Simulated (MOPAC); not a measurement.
# C2H3ClO (acetyl chloride): PM6-D3

What is the adiabatic ionisation energy of C2H3ClO (acetyl chloride) at PM6-D3? 

The results are computed with MOPAC 23.2.5.

**The experiment to reproduce.**

From NIST CCCBDB, for the gas: dipole moment 2.72 D.

Active Thermochemical Tables quotes, for the gas at 298.15 K: heat of formation -57.7 kcal/mol.

The runs below are set against these values where they give the same quantity.

## (1) The molecule

C2H3ClO: 7 atoms, total charge 0, spin state singlet. As SMILES, `CC(=O)Cl`. All atoms were displaced at random from a relaxed shape. The run starts from this shape.

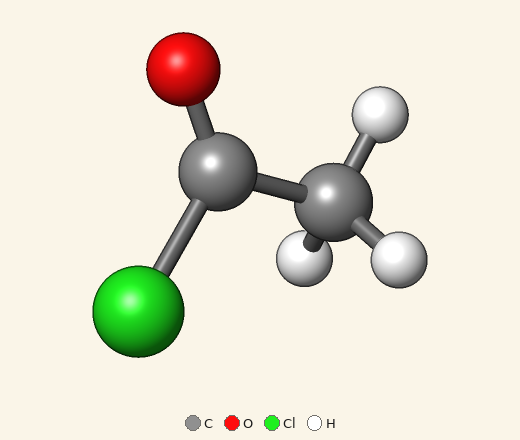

Viewed from a chosen angle; carbon grey, oxygen red, chlorine green, hydrogen white.

## (2) A geometry optimisation at PM6-D3

run.mop reads:

```
DISP BONDS CYCLES=300 MULLIK GNORM=0.01 PM6-D3 THREADS=1 AUX(PRECISION=6)
C2H3ClO, PM6-D3
CC(=O)Cl
C 0.151220 1 0.661617 1 0.109607 1
C 0.000624 1 -0.828886 1 0.022114 1
O 0.689593 1 -1.624865 1 0.549127 1
Cl -1.333572 1 -1.300377 1 -1.060343 1
H 0.986598 1 0.905980 1 0.762043 1
H -0.793404 1 1.100496 1 0.497889 1
H 0.327305 1 1.079838 1 -0.875122 1
```

Started as:

```console
$ mopac run.mop
```

run.out (excerpt; [...] marks lines left out):

```text
MOPAC v23.2.5
PM6-D3 CALCULATION RESULTS
[...]
 *  GNORM      - EXIT WHEN GRADIENT NORM DROPS BELOW 0.010
[...]
           Empirical Formula: C2 H3 O Cl  =     7 atoms
      MOLECULAR POINT GROUP   :   Cs
[...]
 CYCLE:     1 TIME:   0.008 TIME LEFT:  2.00D  GRAD.:    52.675 HEAT: -58.15501
[...]
 CYCLE:    27 TIME:   0.000 TIME LEFT:  2.00D  GRAD.:     0.019 HEAT: -59.21102
[...]
     SCF FIELD WAS ACHIEVED
[...]
                              SUM =        -59.21102 KCAL/MOL = FINAL HEAT OF FORMATION
          TOTAL ENERGY            =       -832.14094 EV
          ELECTRONIC ENERGY       =      -2245.04786 EV
          CORE-CORE REPULSION     =       1412.90692 EV
          COSMO AREA              =        101.57 SQUARE ANGSTROMS
          COSMO VOLUME            =         85.96 CUBIC ANGSTROMS
          GRADIENT NORM           =          0.01876          =       0.00709 PER ATOM
          IONIZATION POTENTIAL    =         11.328489 EV
          HOMO LUMO ENERGIES (EV) =        -11.328 -0.285
          NO. OF FILLED LEVELS    =         12
          MOLECULAR WEIGHT        =         78.4981         POINT GROUP:  Cs
[...]
                             CARTESIAN COORDINATES
   1    C        0.137166328     0.654648499     0.102517434
   2    C        0.028339943    -0.819003808     0.024945202
   3    O        0.680018024    -1.664238920     0.549183144
   4   Cl       -1.328972471    -1.292294273    -1.053305439
   5    H        0.964382458     0.966298569     0.762263516
   6    H       -0.791135854     1.114044000     0.486377198
   7    H        0.310958767     1.104849896    -0.891092992
           Empirical Formula: C2 H3 O Cl  =     7 atoms
      MOLECULAR POINT GROUP   :   Cs
[...]
              NET ATOMIC CHARGES AND DIPOLE CONTRIBUTIONS
  ATOM NO.   TYPE          CHARGE      No. of ELECS.   s-Pop       p-Pop       d-Pop
    1          C          -0.602489        4.6025     1.10160     3.50089
    2          C           0.587610        3.4124     1.12199     2.29040
    3          O          -0.361873        6.3619     1.84443     4.51744
    4         Cl          -0.257268        7.2573     1.99356     5.25721     0.00649
    5          H           0.205390        0.7946     0.79461
    6          H           0.214316        0.7857     0.78568
    7          H           0.214314        0.7857     0.78569
 DIPOLE           X         Y         Z       TOTAL
 POINT-CHG.     0.600     3.521     0.456     3.601
 HYBRID        -0.063    -0.187    -0.049     0.203
 SUM            0.538     3.334     0.407     3.402
[...]
 * JOB ENDED NORMALLY *
[...]
```

It took 0.1 s on 1 thread of Arm Neoverse N1, shared host.

Steps, from the record of the run:

```csv
step,energy from the first frame kept (eV),largest force (eV/Å)
0,0.0000,1.3178
2,-0.0283,0.6064
4,-0.0403,0.2528
6,-0.0435,0.2673
8,-0.0452,0.0436
10,-0.0456,0.0341
12,-0.0458,0.0193
14,-0.0458,0.0046
16,-0.0458,0.0007
18,-0.0458,0.0006
20,-0.0458,0.0006
22,-0.0458,0.0006
24,-0.0458,0.0006
26,-0.0458,0.0006
```

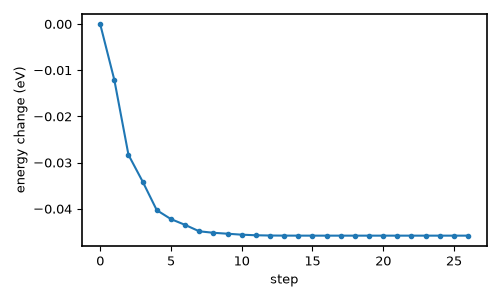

Energy along the run.

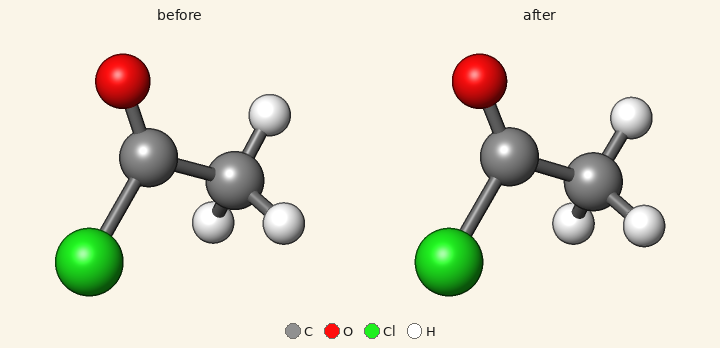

Before and after, at one scale.

After the run. Bond lengths: C1–C2 1.480 Å, C2–O3 1.189 Å, C2–Cl4 1.797 Å, C1–H5 1.103 Å, C1–H6 1.105 Å, C1–H7 1.105 Å. Angles: C1–C2–O3 130.1°, C1–C2–Cl4 110.4°, O3–C2–Cl4 119.4°, C2–C1–H5 111.6°, C2–C1–H6 111.8°, C2–C1–H7 111.7°, H5–C1–H6 107.8°, H5–C1–H7 107.8°, H6–C1–H7 106.0°.

## (3) The doublet cation: a geometry optimisation at PM6-D3

mol.mop reads:

```
PM6-D3 GNORM=0.05 CYCLES=300 UHF DISP CHARGE=1 AUX(PRECISION=9) THREADS=1
optimise of C2H3ClO

C      0.137166 1     0.654648 1     0.102517 1
C      0.028340 1    -0.819004 1     0.024945 1
O      0.680018 1    -1.664239 1     0.549183 1
Cl    -1.328972 1    -1.292294 1    -1.053305 1
H      0.964382 1     0.966299 1     0.762264 1
H     -0.791136 1     1.114044 1     0.486377 1
H      0.310959 1     1.104850 1    -0.891093 1
```

Started as:

```console
$ mopac mol.mop
```

mol.out (excerpt; [...] marks lines left out):

```text
MOPAC v23.2.5
PM6-D3 CALCULATION RESULTS
[...]
 *  GNORM      - EXIT WHEN GRADIENT NORM DROPS BELOW 0.050
[...]
           Empirical Formula: C2 H3 O Cl  =     7 atoms
      MOLECULAR POINT GROUP   :   Cs
[...]
 CYCLE:     1 TIME:   0.070 TIME LEFT:  2.00D  GRAD.:   112.212 HEAT:  188.7599
[...]
 CYCLE:    20 TIME:   0.008 TIME LEFT:  2.00D  GRAD.:     0.035 HEAT:  183.1256
[...]
     SCF FIELD WAS ACHIEVED
[...]
                              SUM =        183.12565 KCAL/MOL = FINAL HEAT OF FORMATION
          TOTAL ENERGY            =       -821.63350 EV
          ELECTRONIC ENERGY       =      -2238.55744 EV
          CORE-CORE REPULSION     =       1416.92394 EV
          COSMO AREA              =        101.15 SQUARE ANGSTROMS
          COSMO VOLUME            =         85.51 CUBIC ANGSTROMS
          GRADIENT NORM           =          0.03543          =       0.01339 PER ATOM
          IONIZATION POTENTIAL    =         17.235857 EV
          ALPHA SOMO LUMO (EV)    =        -17.318 -7.243
          BETA  SOMO LUMO (EV)    =        -17.236 -9.463
          NO. OF ALPHA ELECTRONS  =         12
          NO. OF BETA  ELECTRONS  =         11
          MOLECULAR WEIGHT        =         78.4981         POINT GROUP:  Cs
[...]
              NET ATOMIC CHARGES AND DIPOLE CONTRIBUTIONS
  ATOM NO.   TYPE          CHARGE      No. of ELECS.   s-Pop       p-Pop       d-Pop
    1          C          -0.525209        4.5252     1.10220     3.42301
    2          C           0.272180        3.7278     1.16947     2.55835
    3          O           0.227968        5.7720     1.90464     3.86739
    4         Cl           0.269841        6.7302     1.99213     4.72932     0.00870
    5          H           0.240626        0.7594     0.75937
    6          H           0.257325        0.7427     0.74268
    7          H           0.257269        0.7427     0.74273
 DIPOLE           X         Y         Z       TOTAL
 POINT-CHG.     1.335     2.111     1.056     2.712
 HYBRID        -0.043    -0.455    -0.031     0.458
 SUM            1.292     1.656     1.024     2.337
[...]
                    (S**2)  =    0.814264
[...]
 * JOB ENDED NORMALLY *
[...]
```

Run time: 0.18 s. Hardware: 1 thread of Arm Neoverse N1, shared host.

Steps, from the record of the run:

| step | energy from the first frame kept (eV) | largest force (eV/Å) |
| --- | --- | --- |
| 0 | 0.0000 | 3.7647 |
| 1 | -0.0685 | 3.0600 |
| 2 | -0.1597 | 1.4785 |
| 3 | -0.1740 | 1.3444 |
| 4 | -0.1783 | 1.3578 |
| 5 | -0.2063 | 0.9613 |
| 6 | -0.2187 | 0.4325 |
| 7 | -0.2230 | 0.3815 |
| 8 | -0.2298 | 0.2153 |
| 9 | -0.2403 | 0.2594 |
| 10 | -0.2430 | 0.0926 |
| 11 | -0.2440 | 0.0393 |
| 12 | -0.2442 | 0.0224 |
| 13 | -0.2443 | 0.0124 |
| 14 | -0.2443 | 0.0082 |
| 15 | -0.2443 | 0.0030 |
| 16 | -0.2443 | 0.0023 |
| 17 | -0.2443 | 0.0020 |
| 18 | -0.2443 | 0.0014 |
| 19 | -0.2443 | 0.0010 |

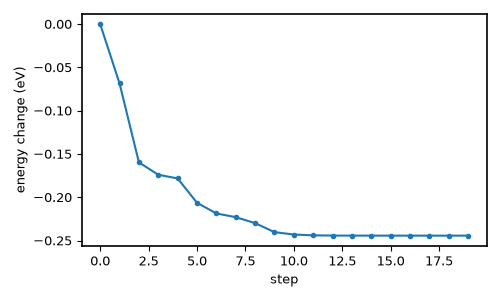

Energy along the run.

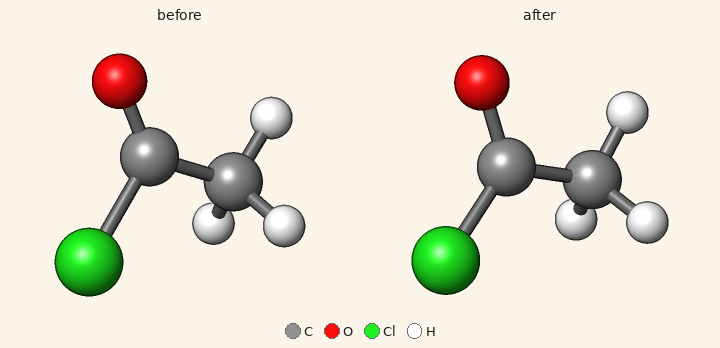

Before and after, at one scale.

After the run. Bond lengths: C1–C2 1.481 Å, C2–O3 1.261 Å, C2–Cl4 1.666 Å, C1–H5 1.112 Å, C1–H6 1.118 Å, C1–H7 1.118 Å. Angles: C1–C2–O3 117.0°, C1–C2–Cl4 120.6°, O3–C2–Cl4 122.3°, C2–C1–H5 114.7°, C2–C1–H6 111.5°, C2–C1–H7 111.5°, H5–C1–H6 106.5°, H5–C1–H7 106.5°, H6–C1–H7 105.6°.

## (4) What came out

At PM6-D3:

| quantity | value |
| --- | --- |
| run 1, PM6-D3: total energy at the end | -30.58062 Eh |
| run 1, PM6-D3: dipole moment | 3.40 D |
| run 1, PM6-D3: HOMO energy | -11.33 eV |
| run 1, PM6-D3: LUMO energy | -0.28 eV |
| run 1, PM6-D3: HOMO–LUMO gap | 11.04 eV |
| run 1, PM6-D3: dispersion energy | -4.46 kJ/mol |
| run 1, PM6-D3: heat of formation | -59.2 kcal/mol |
| doublet cation: total energy at the end | -30.19447 Eh |
| doublet cation: HOMO energy (over α and β) | -17.24 eV |
| doublet cation: LUMO energy (over α and β) | -9.46 eV |
| doublet cation: dispersion energy | -4.34 kJ/mol |
| doublet cation: heat of formation | 183.1 kcal/mol |
| doublet cation: ⟨S²⟩ | 0.814 |
| adiabatic ionisation energy (to the doublet cation, no zero-point term) | 10.509 eV |

The adiabatic ionisation energy (to the doublet cation, no zero-point term) is 10.51 eV (242 kcal/mol). The optimisation (run 1, PM6-D3) took 26 steps and changed the energy by -0.046 eV. The measured dipole moment is 2.72 D (NIST CCCBDB); the computed value is 0.68 D (25 %) too high. The measured heat of formation at 298 K is -57.7 kcal/mol (Active Thermochemical Tables); the method is off by -1.5 kcal/mol. The optimisation (doublet cation) took 19 steps and changed the energy by -0.244 eV.
